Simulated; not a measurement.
# CHB (singlet): one geometry, many settings at scale of all distances = 0.892

Aim: run CHB (singlet) at one geometry under a spread of methods and options, and see what each costs and gives.

Program: an electronic-structure code, Gaussian basis. Level of theory: the settings change from run to run. These are calculated values, not measurements.

18 further runs of the same task are left out: 2 for a mislabelled method, 1 for a known fault of the program, 14 that didn't finish, 1 set aside as unsound or not needed.

## (1) What is computed

The geometry derives from a PBE0/def2-TZVP stationary point (not a proven minimum). All distances are scaled together.

3 atoms, charge 0, spin multiplicity 1.

Atoms are counted from 1 here; the program's logs count them from 0.

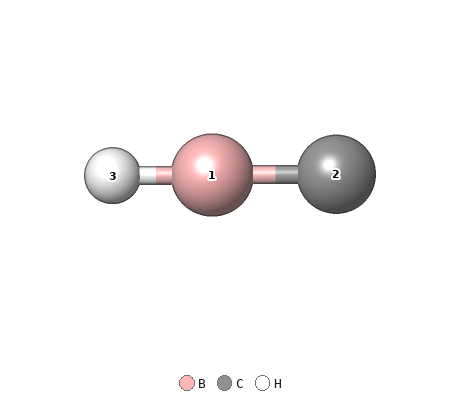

The structure; boron pink, carbon grey, hydrogen white; atoms are numbered from 1 in the order of the file.

## (2) NEVPT4(SD)(2,8)/6-31G

File in.yaml:

```yaml
crystal:
  periodic: [false, false, false]
  atoms:
    - {symbol: B, position_ang: [0.000000, 0.000000, 0.085341]}
    - {symbol: C, position_ang: [0.000000, 0.000000, -1.220687]}
    - {symbol: H, position_ang: [0.000000, 0.000000, 1.135346]}
basis:
  gaussian: {orbitals: 6-31G}
correlation: {method: fic_nevpt4_sd, electrons: outside_noble_gas, active_space: {window: {electrons: 2, orbitals: 8}}}
```

Started as:

```console
dft run in.yaml --threads 1 --pin off --events-out ev --progress --plain --max-ram 2393MiB
```

Log:

```text
Functional definition: HF
  name "HF"
  cite "Fock, Z. Phys. 61, 126 (1930) doi:10.1007/BF01340294"
  parent pbe
  exchange = exact_x
  correlation = 0
285 factors; integrals over basis functions are off by at most 1.6e-4 eV
mean field evaluation 1: about -1709.0699 eV, gradient 1.3e1 eV
mean field evaluation 2: about -1709.0731 eV, gradient 1.3e1 eV
mean field evaluation 4: about -1709.8289 eV, gradient 1.5e0 eV
mean field evaluation 8: about -1709.8461 eV, gradient 4.3e-5 eV
mean field evaluation 16: about -1707.7151 eV, gradient 1.3e-4 eV
mean field evaluation 32: about -1709.8531 eV, gradient 1.9e-1 eV
mean field -1709.84613203 eV, -62.8356863769 hartree, gradient 2.6e-6 eV, S^2 0.000000; 5 other end points of the search recorded, 0 dependent functions left out; unrestricted orbitals would lower it
reference -1709.84613203 eV, -62.8356863769 hartree; 6, 6 occupied and 14, 14 virtual orbitals, 285 factors
state -1710.90205901 eV, -62.8744909777 hartree
state -1710.90205901 eV, -62.8744909777 hartree; corrected -1713.33163712 eV, -62.9637763264 hartree
state -1710.90033723 eV, -62.8744277035 hartree
state -1710.90033723 eV, -62.8744277035 hartree; corrected -1713.32617156 eV, -62.9635754707 hartree
state -1710.90205901 eV, -62.8744909777 hartree; corrected -1713.33163712 eV, -62.9637763264 hartree
1 active orbitals were swapped for others, from the solution at -1710.90033722 eV, -62.8744277030 hartree to that at -1710.90033736 eV, -62.8744277083 hartree; typed "places" are swapped only where nearly empty or full, and so, without "given_window_search", are "orbital_numbers", "shells" and a window whose orbitals a file names under [Active]
the orbitals are reached from a further start. From the first start the search ends at -1710.90033736 eV, -62.8744277083 hartree
WARN: 2 active orbitals are nearly empty or full. The corrections depend on them more than the energy does, and are more stable in an active space without them
Total energy: -1713.33163712 eV, -62.9637763264 hartree
```

It took 4 s on 1 thread of Arm Neoverse V1, shared host; peak memory 0.26 GiB.

From the report: 32 determinants; active occupations 0.97, 0.97, 0.03, 0.03, 0.00, 0.00, 0.00, 0.00. The report marks this result as in doubt.

## (3) CCSD(T) on RHF/cc-pVDZ

File in.yaml:

```yaml
crystal:
  periodic: [false, false, false]
  atoms:
    - {symbol: B, position_ang: [0.000000, 0.000000, 0.085341]}
    - {symbol: C, position_ang: [0.000000, 0.000000, -1.220687]}
    - {symbol: H, position_ang: [0.000000, 0.000000, 1.135346]}
basis:
  gaussian: {orbitals: cc-pVDZ}
magnetization: {spin_polarized: false}
correlation: {method: ccsd_t, electrons: all, diis_vectors: 2}
output: {forces: true}
```

Launched as before.

Log:

```text
Functional definition: HF
  name "HF"
  cite "Fock, Z. Phys. 61, 126 (1930) doi:10.1007/BF01340294"
  parent pbe
  exchange = exact_x
  correlation = 0
310 factors; integrals over basis functions are off by at most 1.1e-3 eV
mean field evaluation 1: about -1709.9718 eV, gradient 1.4e1 eV
mean field evaluation 2: about -1709.9722 eV, gradient 1.4e1 eV
mean field evaluation 4: about -1710.7346 eV, gradient 1.4e0 eV
mean field evaluation 8: about -1710.7481 eV, gradient 5.4e-5 eV
mean field evaluation 16: about -1710.7477 eV, gradient 8.9e-2 eV
mean field evaluation 32: about -1710.7481 eV, gradient 7.3e-7 eV
mean field evaluation 64: about -1710.7508 eV, gradient 4.6e-1 eV
mean field evaluation 96: about -1710.7496 eV, gradient 3.9e-2 eV
mean field -1710.74806974 eV, -62.8688319763 hartree, gradient 1.4e-6 eV, S^2 0.000000; 5 other end points of the search recorded, 0 dependent functions left out; unrestricted orbitals would lower it
mean field evaluation 128: about -1710.7481 eV, gradient 5.9e-6 eV
determinant -1710.74806974 eV, -62.8688319763 hartree, with singles and doubles -1715.98424983 eV, -63.0612580452 hartree
determinant -1708.31102235 eV, -62.7792721365 hartree, with singles and doubles -1714.55754013 eV, -63.0088274309 hartree
unrestricted determinant -1711.93651396 eV, -62.9125064957 hartree, S^2 1.0079
reference -1710.74806974 eV, -62.8688319763 hartree; 6, 6 occupied and 27, 27 virtual orbitals, 310 factors
second order -4.22673892 eV of doubles, -0.00000000 eV of singles
cycle   1  -5.23629180 eV  change   -1.1e-4 eV  update   3.1e-3
cycle   2  -5.23697053 eV  change   -6.8e-4 eV  update   2.5e-3
cycle   3  -5.23753532 eV  change   -5.6e-4 eV  update   1.7e-3
cycle   4  -5.23828451 eV  change   -7.5e-4 eV  update   1.2e-3
cycle   5  -5.23985571 eV  change   -1.6e-3 eV  update   8.0e-4
cycle   6  -5.24061147 eV  change   -7.6e-4 eV  update   4.2e-4
cycle   7  -5.24102560 eV  change   -4.1e-4 eV  update   2.8e-4
cycle   8  -5.24122306 eV  change   -2.0e-4 eV  update   2.0e-4
cycle   9  -5.24119936 eV  change    2.4e-5 eV  update   1.3e-4
cycle  10  -5.24108363 eV  change    1.2e-4 eV  update   1.0e-4
cycle  11  -5.24095821 eV  change    1.3e-4 eV  update   7.3e-5
cycle  12  -5.24087769 eV  change    8.1e-5 eV  update   5.1e-5
cycle  13  -5.24081831 eV  change    5.9e-5 eV  update   4.1e-5
cycle  14  -5.24076683 eV  change    5.1e-5 eV  update   3.2e-5
cycle  15  -5.24074465 eV  change    2.2e-5 eV  update   2.5e-5
cycle  16  -5.24073290 eV  change    1.2e-5 eV  update   2.1e-5
cycle  17  -5.24073090 eV  change    2.0e-6 eV  update   1.5e-5
cycle  18  -5.24073513 eV  change   -4.2e-6 eV  update   1.0e-5
cycle  19  -5.24074181 eV  change   -6.7e-6 eV  update   7.5e-6
cycle  20  -5.24074834 eV  change   -6.5e-6 eV  update   5.5e-6
cycle  21  -5.24075357 eV  change   -5.2e-6 eV  update   4.3e-6
cycle  22  -5.24075681 eV  change   -3.2e-6 eV  update   3.6e-6
cycle  23  -5.24076099 eV  change   -4.2e-6 eV  update   3.0e-6
cycle  24  -5.24076387 eV  change   -2.9e-6 eV  update   2.3e-6
cycle  25  -5.24076503 eV  change   -1.2e-6 eV  update   1.8e-6
cycle  26  -5.24076588 eV  change   -8.5e-7 eV  update   1.5e-6
cycle  27  -5.24076634 eV  change   -4.6e-7 eV  update   1.1e-6
perturbative correction -0.18394550 eV, -0.0067598725 hartree
the calculation of the forces begins
Total energy: -1716.17278159 eV, -63.0681864596 hartree
Atom 0 at     0.000000     0.000000     0.085341 Å, force    -0.000000    -0.000000     5.227512 eV/Å
Atom 1 at     0.000000     0.000000    -1.220687 Å, force     0.000000     0.000000   -10.452705 eV/Å
Atom 2 at     0.000000     0.000000     1.135346 Å, force    -0.000000    -0.000000     5.225193 eV/Å
Dipole moment:    -0.000000    -0.000000     0.521447 e Å
```

Run time: 0.99 s. Hardware: 1 thread of Arm Neoverse V1, shared host.

From the report: correlation -5.4247 eV; T1 0.009; largest double amplitude 0.13.

## (4) BCCD on RHF/6-31++G**

Changes to in.yaml since step 3:

```diff
@@ -7,5 +7,6 @@
 basis:
-  gaussian: {orbitals: cc-pVDZ}
+  gaussian: {orbitals: "6-31++G**"}
 magnetization: {spin_polarized: false}
-correlation: {method: ccsd_t, electrons: all, diis_vectors: 2}
+correlation: {method: bccd, electrons: outside_noble_gas}
+accuracy: high
 output: {forces: true}
```

The command is unchanged.

Log:

```text
Functional definition: HF
  name "HF"
  cite "Fock, Z. Phys. 61, 126 (1930) doi:10.1007/BF01340294"
  parent pbe
  exchange = exact_x
  correlation = 0
768 factors; integrals over basis functions are off by at most 2.9e-9 eV
mean field evaluation 1: about -1709.8621 eV, gradient 1.6e1 eV
mean field evaluation 2: about -1709.8656 eV, gradient 1.6e1 eV
mean field evaluation 4: about -1710.7588 eV, gradient 1.6e0 eV
mean field evaluation 8: about -1710.7743 eV, gradient 6.5e-5 eV
mean field evaluation 16: about -1710.7554 eV, gradient 1.6e0 eV
mean field evaluation 32: about -1710.7596 eV, gradient 1.6e0 eV
mean field evaluation 64: about -1708.3748 eV, gradient 1.5e-1 eV
mean field evaluation 96: about -1708.3708 eV, gradient 2.4e-2 eV
mean field -1710.77428109 eV, -62.8697952254 hartree, gradient 1.4e-8 eV, S^2 0.000000; 5 other end points of the search recorded, 0 dependent functions left out; unrestricted orbitals would lower it
mean field evaluation 128: about -1711.9084 eV, gradient 1.2e-2 eV
determinant -1710.77428109 eV, -62.8697952254 hartree, with singles and doubles -1716.08818301 eV, -63.0650775191 hartree
determinant -1708.37076468 eV, -62.7814676267 hartree, with singles and doubles -1714.64534973 eV, -63.0120543741 hartree
unrestricted determinant -1711.91295207 eV, -62.9116406123 hartree, S^2 1.0046
2 core orbitals not correlated: weight in the atoms' cores, before any rotation towards them, 1.000 or more for the frozen orbitals, at most 0.000 for the correlated occupied ones
reference -1710.77428109 eV, -62.8697952254 hartree; 4, 4 occupied and 38, 38 virtual orbitals, 768 factors
second order -4.33624852 eV of doubles, -0.00000000 eV of singles
cycle   1  -5.27975232 eV  change   -1.4e-1 eV  update   1.5e-2
cycle   2  -5.28447913 eV  change   -4.7e-3 eV  update   4.2e-3
cycle   3  -5.28585937 eV  change   -1.4e-3 eV  update   2.2e-3
cycle   4  -5.28679096 eV  change   -9.3e-4 eV  update   1.5e-3
cycle   5  -5.28799609 eV  change   -1.2e-3 eV  update   1.1e-3
cycle   6  -5.28913864 eV  change   -1.1e-3 eV  update   7.0e-4
cycle   7  -5.28957589 eV  change   -4.4e-4 eV  update   2.9e-4
cycle   8  -5.28964711 eV  change   -7.1e-5 eV  update   1.6e-4
cycle   9  -5.28955190 eV  change    9.5e-5 eV  update   1.1e-4
cycle  10  -5.28943008 eV  change    1.2e-4 eV  update   6.6e-5
cycle  11  -5.28939482 eV  change    3.5e-5 eV  update   2.4e-5
cycle  12  -5.28938500 eV  change    9.8e-6 eV  update   8.0e-6
cycle  13  -5.28938338 eV  change    1.6e-6 eV  update   3.4e-6
cycle  14  -5.28938265 eV  change    7.3e-7 eV  update   1.6e-6
cycle  15  -5.28938268 eV  change   -3.3e-8 eV  update   6.6e-7
cycle  16  -5.28938227 eV  change    4.0e-7 eV  update   2.7e-7
cycle  17  -5.28938219 eV  change    8.3e-8 eV  update   1.9e-7
cycle  18  -5.28938212 eV  change    7.2e-8 eV  update   1.3e-7
cycle  19  -5.28938199 eV  change    1.3e-7 eV  update   9.2e-8
cycle  20  -5.28938196 eV  change    3.7e-8 eV  update   5.2e-8
cycle  21  -5.28938190 eV  change    5.3e-8 eV  update   6.7e-8
cycle  22  -5.28938178 eV  change    1.2e-7 eV  update   1.0e-7
cycle  23  -5.28938169 eV  change    9.5e-8 eV  update   4.3e-8
cycle  24  -5.28938165 eV  change    3.8e-8 eV  update   2.0e-8
cycle  25  -5.28938165 eV  change    5.3e-9 eV  update   9.0e-9
cycle  26  -5.28938165 eV  change   -3.0e-9 eV  update   4.3e-9
cycle  27  -5.28938165 eV  change   -1.2e-9 eV  update   1.8e-9
cycle  28  -5.28938165 eV  change   3.1e-10 eV  update   1.0e-9
cycle  29  -5.28938165 eV  change  -7.6e-11 eV  update  9.0e-10
cycle  30  -5.28938165 eV  change   -1.1e-9 eV  update  8.1e-10
cycle  31  -5.28938165 eV  change  -5.4e-10 eV  update  3.0e-10
the calculation of the forces begins
Total energy: -1716.06366274 eV, -63.0641764158 hartree
Atom 0 at     0.000000     0.000000     0.085341 Å, force    -0.000000    -0.000000     5.009814 eV/Å
Atom 1 at     0.000000     0.000000    -1.220687 Å, force     0.000000     0.000000    -9.506181 eV/Å
Atom 2 at     0.000000     0.000000     1.135346 Å, force    -0.000000     0.000000     4.496367 eV/Å
Dipole moment:     0.000000    -0.000000     0.566162 e Å
```

Run time: 3.2 s. Hardware: 1 thread of Arm Neoverse V1, shared host.

From the report: correlation -5.2894 eV; largest double amplitude 0.11.

## (5) CCSDT on RHF/6-31G

Changes to in.yaml since step 4:

```diff
@@ -7,6 +7,4 @@
 basis:
-  gaussian: {orbitals: "6-31++G**"}
+  gaussian: {orbitals: 6-31G}
 magnetization: {spin_polarized: false}
-correlation: {method: bccd, electrons: outside_noble_gas}
-accuracy: high
-output: {forces: true}
+correlation: {method: ccsdt, electrons: all}
```

Same command.

Log:

```text
Functional definition: HF
  name "HF"
  cite "Fock, Z. Phys. 61, 126 (1930) doi:10.1007/BF01340294"
  parent pbe
  exchange = exact_x
  correlation = 0
440 factors; integrals over basis functions are off by at most 7.2e-8 eV
mean field evaluation 1: about -1709.0699 eV, gradient 1.3e1 eV
mean field evaluation 2: about -1709.0731 eV, gradient 1.3e1 eV
mean field evaluation 4: about -1709.8289 eV, gradient 1.5e0 eV
mean field evaluation 8: about -1709.8461 eV, gradient 4.3e-5 eV
mean field evaluation 16: about -1709.8418 eV, gradient 9.0e-2 eV
mean field evaluation 32: about -1707.7151 eV, gradient 1.1e-6 eV
mean field evaluation 64: about -1709.7755 eV, gradient 4.5e0 eV
mean field evaluation 96: about -1709.8505 eV, gradient 6.9e-1 eV
mean field -1709.84614597 eV, -62.8356868891 hartree, gradient 2.6e-6 eV, S^2 0.000000; 5 other end points of the search recorded, 0 dependent functions left out; unrestricted orbitals would lower it
determinant -1709.84614597 eV, -62.8356868891 hartree, with singles and doubles -1713.35795054 eV, -62.9647433264 hartree
determinant -1707.71514187 eV, -62.7573739329 hartree, with singles and doubles -1712.33805665 eV, -62.9272629176 hartree
unrestricted determinant -1710.88249045 eV, -62.8737718462 hartree, S^2 1.0006
reference -1709.84614597 eV, -62.8356868891 hartree; 6, 6 occupied and 14, 14 virtual orbitals, 440 factors
second order -2.70549775 eV of doubles, -0.00000000 eV of singles
cycle   1  -3.17669761 eV  change   -4.7e-1 eV  update   6.9e-2
cycle   2  -3.53353422 eV  change   -3.6e-1 eV  update   3.8e-2
cycle   3  -3.57892370 eV  change   -4.5e-2 eV  update   2.0e-2
cycle   4  -3.60015404 eV  change   -2.1e-2 eV  update   1.6e-2
cycle   5  -3.62859303 eV  change   -2.8e-2 eV  update   1.2e-2
cycle   6  -3.65328429 eV  change   -2.5e-2 eV  update   9.3e-3
cycle   7  -3.66510061 eV  change   -1.2e-2 eV  update   5.6e-3
cycle   8  -3.67577503 eV  change   -1.1e-2 eV  update   3.5e-3
cycle   9  -3.67699969 eV  change   -1.2e-3 eV  update   1.9e-3
cycle  10  -3.67705367 eV  change   -5.4e-5 eV  update   1.1e-3
cycle  11  -3.67772442 eV  change   -6.7e-4 eV  update   5.8e-4
cycle  12  -3.67752755 eV  change    2.0e-4 eV  update   3.1e-4
cycle  13  -3.67766055 eV  change   -1.3e-4 eV  update   1.4e-4
cycle  14  -3.67760097 eV  change    6.0e-5 eV  update   7.4e-5
cycle  15  -3.67758612 eV  change    1.5e-5 eV  update   5.6e-5
cycle  16  -3.67758394 eV  change    2.2e-6 eV  update   5.1e-5
cycle  17  -3.67759190 eV  change   -8.0e-6 eV  update   5.0e-5
cycle  18  -3.67762583 eV  change   -3.4e-5 eV  update   4.9e-5
cycle  19  -3.67772035 eV  change   -9.5e-5 eV  update   4.7e-5
cycle  20  -3.67783510 eV  change   -1.1e-4 eV  update   4.1e-5
cycle  21  -3.67793081 eV  change   -9.6e-5 eV  update   3.0e-5
cycle  22  -3.67796052 eV  change   -3.0e-5 eV  update   1.8e-5
cycle  23  -3.67796678 eV  change   -6.3e-6 eV  update   1.2e-5
cycle  24  -3.67796319 eV  change    3.6e-6 eV  update   8.1e-6
cycle  25  -3.67795151 eV  change    1.2e-5 eV  update   5.5e-6
cycle  26  -3.67794705 eV  change    4.5e-6 eV  update   3.9e-6
cycle  27  -3.67793876 eV  change    8.3e-6 eV  update   3.0e-6
cycle  28  -3.67793891 eV  change   -1.5e-7 eV  update   1.8e-6
cycle  29  -3.67793536 eV  change    3.5e-6 eV  update   1.2e-6
cycle  30  -3.67793609 eV  change   -7.2e-7 eV  update   9.1e-7
Total energy: -1713.52408206 eV, -62.9708485474 hartree
```

Wall time 1.1 s (1 thread of Arm Neoverse V1, shared host).

From the report: correlation -3.6779 eV; T1 0.008; largest double amplitude 0.26.

## (6) MRCISD+Q(8,4)/6-31G

Changes to in.yaml since step 5:

```diff
@@ -8,3 +8,3 @@
   gaussian: {orbitals: 6-31G}
-magnetization: {spin_polarized: false}
-correlation: {method: ccsdt, electrons: all}
+hamiltonian: {pseudopotentials: {relativity: none}}
+correlation: {method: fic_mrcisd_q, electrons: outside_noble_gas, active_space: {window: {electrons: 8, orbitals: 4}}}
```

The command is unchanged.

Log:

```text
Functional definition: HF
  name "HF"
  cite "Fock, Z. Phys. 61, 126 (1930) doi:10.1007/BF01340294"
  parent pbe
  exchange = exact_x
  correlation = 0
285 factors; integrals over basis functions are off by at most 1.6e-4 eV
mean field evaluation 1: about -1709.0699 eV, gradient 1.3e1 eV
mean field evaluation 2: about -1709.0731 eV, gradient 1.3e1 eV
mean field evaluation 4: about -1709.8289 eV, gradient 1.5e0 eV
mean field evaluation 8: about -1709.8461 eV, gradient 4.3e-5 eV
mean field evaluation 16: about -1707.7151 eV, gradient 1.3e-4 eV
mean field evaluation 32: about -1709.8531 eV, gradient 1.9e-1 eV
mean field -1709.84613203 eV, -62.8356863769 hartree, gradient 2.6e-6 eV, S^2 0.000000; 5 other end points of the search recorded, 0 dependent functions left out; unrestricted orbitals would lower it
reference -1709.84613203 eV, -62.8356863769 hartree; 6, 6 occupied and 14, 14 virtual orbitals, 285 factors
state -1709.84613203 eV, -62.8356863769 hartree
contracted CI cycle   1: correlation 0.00000000 eV, 0.0000000000 hartree, residual 1.30e1 eV
contracted CI cycle   2: correlation -2.99856558 eV, -0.1101952526 hartree, residual 2.66e0 eV
contracted CI cycle   3: correlation -3.19147087 eV, -0.1172843914 hartree, residual 9.49e-1 eV
contracted CI cycle   4: correlation -3.22322741 eV, -0.1184514225 hartree, residual 5.21e-1 eV
contracted CI cycle   5: correlation -3.23623087 eV, -0.1189292907 hartree, residual 3.79e-1 eV
contracted CI cycle   6: correlation -3.24180000 eV, -0.1191339527 hartree, residual 2.15e-1 eV
contracted CI cycle   7: correlation -3.24325538 eV, -0.1191874368 hartree, residual 1.03e-1 eV
contracted CI cycle   8: correlation -3.24357980 eV, -0.1191993592 hartree, residual 4.67e-2 eV
contracted CI cycle   9: correlation -3.24365446 eV, -0.1192021028 hartree, residual 2.06e-2 eV
contracted CI cycle  10: correlation -3.24366938 eV, -0.1192026510 hartree, residual 1.13e-2 eV
contracted CI cycle  11: correlation -3.24367700 eV, -0.1192029312 hartree, residual 1.09e-2 eV
contracted CI cycle  12: correlation -3.24368365 eV, -0.1192031754 hartree, residual 7.72e-3 eV
contracted CI cycle  13: correlation -3.24368598 eV, -0.1192032612 hartree, residual 3.65e-3 eV
contracted CI cycle  14: correlation -3.24368646 eV, -0.1192032788 hartree, residual 1.63e-3 eV
contracted CI cycle  15: correlation -3.24368654 eV, -0.1192032817 hartree, residual 5.96e-4 eV
state -1709.84613203 eV, -62.8356863769 hartree; corrected -1713.40113359 eV, -62.9663302744 hartree
Total energy: -1713.40113359 eV, -62.9663302744 hartree
```

It took 0.36 s on 1 thread of Arm Neoverse V1, shared host.

From the report: 1 determinant; active occupations 2.00, 2.00, 2.00, 2.00.

(Continued in part 2 of 2.)
